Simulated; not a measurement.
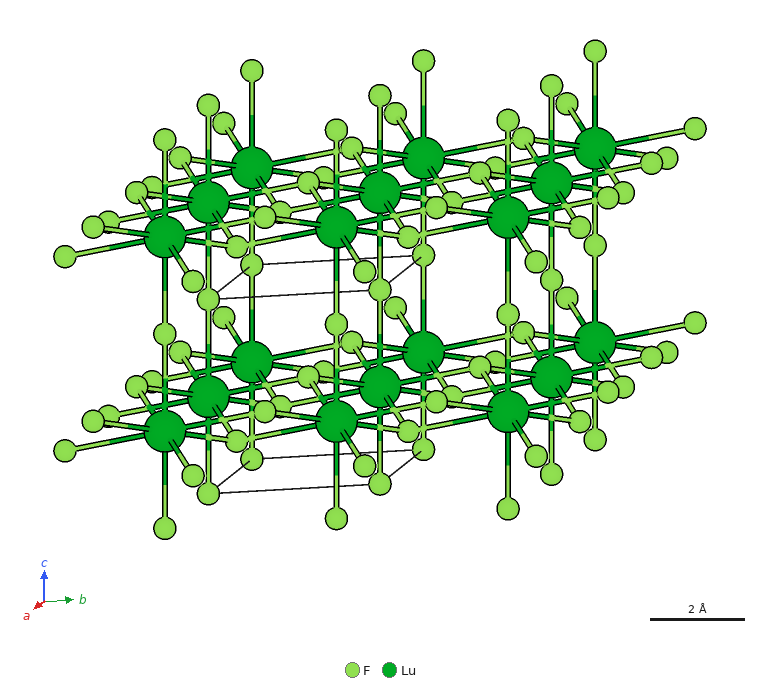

The structure (ball-and-stick view of the cell of the calculation, repeated 2 × 2 × 2, seen slightly off an axis; bonded neighbours outside the cell are drawn too).

**LuF$_{3}$: single-point calculation**

System: LuF$_{3}$ (P-3m1, 4 atoms in the cell).
Method: DFT, PBE, plane waves, PAW, no spin polarisation.

The structure derives from a Materials Project entry.

The input:
```yaml
crystal:
  lattice:
    - [3.806150272553, 8.475270401594e-34, 1.083645578199e-18]
    - [-1.903075136276, 3.296222826652, -5.418227890994e-19]
    - [1.194768301206e-18, 4.600304862063e-33, 4.228737509425]
  atoms:
    - { symbol: F, position: [0.3333333333333, 0.6666666666667, 0.6270647766768] }
    - { symbol: F, position: [0.6666666666667, 0.3333333333333, 0.3729352233232] }
    - { symbol: F, position: [-2.135718712053e-35, -2.083030339798e-35, 2.061619173441e-19] }
    - { symbol: Lu, position: [2.407412430484e-35, 2.394156911498e-35, 0.5] }
basis:
  ecutwfc: "450 eV"
  ecutrho_ratio: 4
kpoints:
  mp_grid: { grid: [8, 8, 6] }
hamiltonian:
  xc: pbe
scf:
  occupations: { method: gaussian, width: 0.05 }
  convergence: { dr2_threshold: 1.0e-05 }
output:
  forces: true
  stress: true
  write_density: true
  write_potential: true
  elf: true
  volumetric_format: npy
```

Hardware: 4 threads of Arm Neoverse V2, 24 GiB of memory available, shared host.

Run as:
```bash
dft run input.yaml --threads 4 --pin off --max-ram 6144MiB --backend cpu --events-out ev --progress --plain --runs-dir out
```

The program's output:
```
Warning: scf.convergence.dr2_threshold = 1e-5 eV is looser than this run's default, which is 1e-7 eV or tighter. The error in the forces grows as the threshold's square root, so leave the key out unless less accurate forces are enough
Warning: output.stress: scf.convergence.dr2_threshold = 1e-5 eV is looser than the 4e-10 eV advised for a printed stress (1e-10 eV for each atom of the cell: 4). What an SCF threshold leaves in a stress goes as its square root, and in the free energy as the threshold itself, and one threshold admits the most on a small cell: of the crystals measured, under no hybrid functional and no lock of the moments, on runs that ended without the residual-converged pass, on stresses that held no estimate of that error, the worst erred by over 100 MPa in a component at 1e-7 eV an atom and by under 5 at 1e-10. Set scf.convergence.dr2_threshold to 4e-10 eV or tighter. The threshold is an SCF's pass mark: one that does not reach it within its budget of iterations ends unconverged, or closes short of it on a stop that the run arms, and scf.convergence.dr2_threshold's page says what that costs each kind of run
Engine: dft, aarch64-unknown-linux-gnu
Pseudopotentials: kind: paw
Pseudopotential: F, paw, valence charge 7, recommended cutoff 420 eV (normal), F.paw
Pseudopotential: Lu, paw, valence charge 25, recommended cutoff 420 eV (normal), Lu.paw
Functional definition: PBE
  parameter kappa = 0.804
  parameter beta = 0.06672455060314922
  exchange = pbe_x(kappa = kappa, mu = beta*pi^2/3)
  correlation = pbe_c(beta = beta)
Crystal: 4 atoms, lattice volume = 53.053 Å³
Basis set: ecut = 450 eV, 1155 PW (Γ), exchange–correlation on 54×54×60 points (8 copies of the dense FFT grid, shifted against one another)
Bands: 28, of which v1, the nominal top of the filled ones, is band 23 counted from 1 (22 counted from 0)
Symmetry: 12 space group operations
Space group: P-3m1 (ITA 164), of the structure as read, at distance tolerance 3.8e-5 Å
k-points: 50 of 384
Non-local potential: F, projectors of the file, l = 0: 2, l = 1: 2, l = 2: 1
Non-local potential: Lu, projectors of the file, l = 0: 3, l = 1: 2, l = 2: 2, l = 3: 3
PAW form: soft (Blöchl's): semilocal exchange-correlation on the pseudo side does not see the compensation charge
PAW one-centre angular grid: F, 110 points (default); XC on 64 Gauss nodes
PAW one-centre angular grid: Lu, 590 points (default); XC on 64 Gauss nodes
Initial density: superposition of atomic densities (neutral atoms: chi_scale 0, normalization atom), corrected by the library's trained network
Initial wavefunctions: pseudopotential atomic-orbital guess
Functional: x = pbe(κ = 0.804, μ = 0.2195149727645171), c = pbe(β = 0.06672455060314922)
SCF iter   1: F=—  HF=-17165.018053 eV  |F-HF|=—  |Δ(HF+E_count)|=         —  Δρ=1.84e-3  dr2=4.85e-4  ethr=1.77e-3  ⟨swp⟩=5.3  Hψ=6914  notcnv=0
preconditioner: auto → Resta (q_TF=auto, 2.664 Å⁻¹)  ε∞=5.1  [insulator: Δε(μ)=6.845 eV  Ē_g=16.721 eV  σ=0.050 eV  W_gap=1.00  n_scr=20 (ndim 8)  ℏωp=33.8 eV  f_vac=0.219  D(μ)=0.00/eV (n_scr^D=0)  ε∞_Penn≈5.1]
SCF iter   2: F=—  HF=-17165.014894 eV  |F-HF|=—  |Δ(HF+E_count)|=   3.16e-3  Δρ=8.75e-4  dr2=1.26e-4  ethr=1.06e-6  ⟨swp⟩=3.6  Hψ=4475  notcnv=0  defer=21
SCF iter   3: F=—  HF=-17165.014896 eV  |F-HF|=—  |Δ(HF+E_count)|=   2.03e-6  Δρ=5.11e-4  dr2=4.85e-5  ethr=2.75e-7  ⟨swp⟩=2.1  Hψ=2493  notcnv=0  defer=21
SCF iter   4: F=—  HF=-17165.014922 eV  |F-HF|=—  |Δ(HF+E_count)|=   2.58e-5  Δρ=1.68e-4  dr2=1.02e-5  ethr=1.05e-7  ⟨swp⟩=2.0  Hψ=2500  notcnv=0  defer=21
iter 5 did not close the SCF: its close was put off for the readings that it lacked (scf_convergence_deferred on its scf_iter line)
SCF iter   5: F=-17165.014933 eV  HF=-17165.014932 eV  |F-HF|=1.13e-6  |Δ(HF+E_count)|=   1.05e-5  Δρ=7.94e-5  dr2=1.97e-6  ethr=2.21e-8  ⟨swp⟩=3.0  Hψ=3548  notcnv=0  defer=21
SCF iter   6: F=-17165.014934 eV  HF=-17165.014934 eV  |F-HF|=6.43e-7  |Δ(HF+E_count)|=   1.23e-6  Δρ=3.58e-5  dr2=7.47e-7  ethr=4.28e-9  ⟨swp⟩=14.6  Hψ=15873  notcnv=0
SCF 1 converged in 6 iterations: F = -17165.014934 eV  dr2 = 7.47e-7
  greatest PAW one-centre occupation: 0.998 electrons in one spin orbital (limit 2), on the Lu atom at site 3 (counted from 0), in its partial waves of l = 3
```

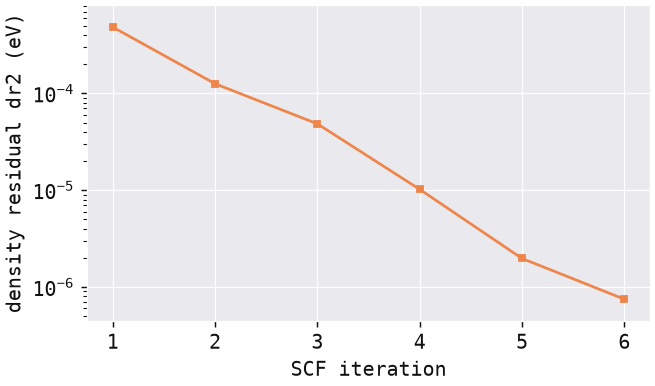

Convergence of the self-consistent field: density residual dr2 against the SCF iteration. The residual falls at every step.

```
SCF converged after 6 iterations
Free energy (F): -17165.014934 eV
Harris-Foulkes:  -17165.014934 eV  (|F-HF|=6.43e-7)
Internal energy: -17165.014934 eV  (E = F + TS)
E sigma→0 (E₀):  -17165.014934 eV
Fermi energy:    9.683927 eV
--- Per-component energies (eV) ---
  E_band       = -134.324385
  E_kinetic    = 1040.070235
  E_local      = -9124.007867  (includes V_loc(G=0)·N_el)
  E_nonlocal   = 799.214933
  E_hartree    = 3781.323241
  E_xc         = -458.997311
  E_vxc        = -566.996863  (∫ρ·V_xc dr)
  E_paw        = -7976.504799  (= ΣΔE_a)
  E_vpaw       = 154.801554  (= ΣTr[D̂ρ^β])
  E_aug_tail   = 0.005976  (compensation charges beyond the density's cutoff)
  E_ewald      = -5226.119342
  E_smearing   = -0.000000  (= −TS)
  E_closure    = -0.000000  (closes the sum)
  Σ components = -17165.014934   (vs F -17165.014934, Δ=0.00e0)
--- Forces (eV/Å), atoms counted from 1 ---
  atom   1  F     -0.00000000     0.00000000    -0.01215386
  atom   2  F      0.00000000    -0.00000000     0.01215386
  atom   3  F     -0.00000000    -0.00000000     0.00000000
  atom   4  Lu     0.00000000     0.00000000     0.00000000
  max |Σ_I F_I| component: 2.31e-18 eV/Å
--- Stress (GPa, compression-positive) ---
        7.834466       0.000000      -0.000000
       -0.000000       7.834466      -0.000000
       -0.000000      -0.000000       7.842686
  P = ⅓ Tr σ = 7.8372 GPa (78.372 kbar)
--- Band table (eV; the first three rows and the last of 50) ---
  k-point 0: bands = ["-46.1384", "-17.0874", "-16.8761", "-16.8761", "-15.2672", "-14.1769", "-14.0048", "2.0969", "2.0969", "3.8097", "4.0527", "4.3166", "4.3415", "4.3415", "4.7072", "4.7072", "5.3221", "5.4815", "5.4978", "5.4978", "5.9056", "5.9056", "6.1129", "13.1077", "14.1909", "14.1909", "17.1280", "17.9774"]
  k-point 1: bands = ["-46.1381", "-17.3161", "-16.8748", "-16.8748", "-15.2368", "-14.0627", "-13.7909", "2.0923", "2.0923", "3.4981", "4.0103", "4.3186", "4.3640", "4.3640", "4.7089", "4.7089", "5.3221", "5.4708", "5.4799", "5.4799", "5.8223", "5.8223", "5.8569", "13.4952", "14.4184", "14.4184", "17.4716", "18.0104"]
  k-point 2: bands = ["-46.1373", "-17.6721", "-16.8722", "-16.8722", "-15.2070", "-14.0533", "-13.2003", "2.0823", "2.0823", "2.7983", "3.9239", "4.3022", "4.4182", "4.4182", "4.7167", "4.7167", "5.3221", "5.4057", "5.4057", "5.4372", "5.5668", "5.6897", "5.6897", "14.4415", "14.8767", "14.8767", "17.0616", "18.0918"]
  k-point 49: bands = ["-46.1278", "-17.7185", "-17.6448", "-17.3534", "-14.1364", "-13.8412", "-12.9134", "1.9182", "2.6105", "2.8129", "2.8661", "4.1703", "4.4424", "4.5809", "5.0016", "5.0982", "5.3438", "5.3539", "5.3583", "5.4065", "5.4708", "5.4957", "5.9210", "14.6964", "14.8338", "15.8981", "16.3889", "19.0380"]
```

File rho_z.tsv:
```
# z_ang	rho[e/angstrom^3]
# format = dft-planar-average/11
# lattice	3.806150273	-0.000000000	0.000000000
# lattice	-1.903075136	3.296222827	-0.000000000
# lattice	-0.000000000	-0.000000000	4.228737509
# sites	4
# site	9	0.000000000	2.197481884	2.651692342
# site	9	1.903075136	1.098740942	1.577045167
# site	9	-0.000000000	-0.000000000	0.000000000
# site	71	-0.000000000	-0.000000000	2.114368755
0.000000	7.178797e-1
0.140958	6.506834e-1
0.281916	4.905447e-1
0.422874	3.228618e-1
0.563832	2.091854e-1
0.704790	1.587765e-1
0.845748	1.600591e-1
0.986705	2.167011e-1
1.127663	3.512523e-1
1.268621	5.805150e-1
1.409579	8.820525e-1
1.550537	1.224183e0
1.691495	1.611442e0
1.832453	2.046546e0
1.973411	2.439406e0
2.114369	2.605230e0
2.255327	2.439406e0
2.396285	2.046546e0
2.537243	1.611442e0
2.678200	1.224183e0
2.819158	8.820525e-1
2.960116	5.805150e-1
3.101074	3.512523e-1
3.242032	2.167011e-1
3.382990	1.600591e-1
3.523948	1.587765e-1
3.664906	2.091854e-1
3.805864	3.228618e-1
3.946822	4.905447e-1
4.087780	6.506834e-1
```

File v_z.tsv:
```
# z_ang	v_es[eV]	v_tot[eV]
# format = dft-planar-average/11
# xc	pbe
# density_cutoff_ev	1800
# datasets	F=:simpson_from_first_knot:soft	Lu=:simpson_from_first_knot:soft
# lattice	3.806150273	-0.000000000	0.000000000
# lattice	-1.903075136	3.296222827	-0.000000000
# lattice	-0.000000000	-0.000000000	4.228737509
# sites	4
# site	9	0.000000000	2.197481884	2.651692342
# site	9	1.903075136	1.098740942	1.577045167
# site	9	-0.000000000	-0.000000000	0.000000000
# site	71	-0.000000000	-0.000000000	2.114368755
0.000000	9.637199e0	1.698709e0
0.140958	9.812652e0	1.962314e0
0.281916	1.039649e1	2.734594e0
0.422874	1.122212e1	3.796981e0
0.563832	1.205392e1	4.888755e0
0.704790	1.233649e1	5.347347e0
0.845748	1.161947e1	4.474595e0
0.986705	9.862269e0	2.179562e0
1.127663	7.307422e0	-1.201005e0
1.268621	4.345898e0	-5.392465e0
1.409579	1.187800e0	-9.841364e0
1.550537	-1.718999e0	-1.391160e1
1.691495	-4.128379e0	-1.731244e1
1.832453	-5.640088e0	-1.952104e1
1.973411	-6.318258e0	-2.064771e1
2.114369	-6.614070e0	-2.108015e1
2.255327	-6.318258e0	-2.064771e1
2.396285	-5.640088e0	-1.952104e1
2.537243	-4.128379e0	-1.731244e1
2.678200	-1.718999e0	-1.391160e1
2.819158	1.187800e0	-9.841364e0
2.960116	4.345898e0	-5.392465e0
3.101074	7.307422e0	-1.201005e0
3.242032	9.862269e0	2.179562e0
3.382990	1.161947e1	4.474595e0
3.523948	1.233649e1	5.347347e0
3.664906	1.205392e1	4.888755e0
3.805864	1.122212e1	3.796981e0
3.946822	1.039649e1	2.734594e0
4.087780	9.812652e0	1.962314e0
```

Key numbers:

| quantity | value |
| --- | --- |
| outcome | converged |
| space group (tolerance 0.01 Å) | P-3m1 (164) |
| electrons treated | 46 |
| free energy | −17165.0149 eV |
| Fermi energy | 9.684 eV |
| gap on the k-point mesh | 6.85 eV |
| pressure | 7.84 GPa |
| largest force (length of the vector) | 0.012 eV/Å |
| wall time | 1.8 s (CPU time 6.2 s) |
| peak memory | 0.37 GiB |

Notes:

Settings chosen away from the usual ones: basis.ecutwfc = "450 eV", scf.convergence.dr2_threshold = 1e-05. These settings are looser than, or depart from, a standard set-up, so the numbers are not reference values for this system. Warnings of the run: the SCF threshold is loose for the printed forces; the SCF threshold is looser than advised for the printed stress.
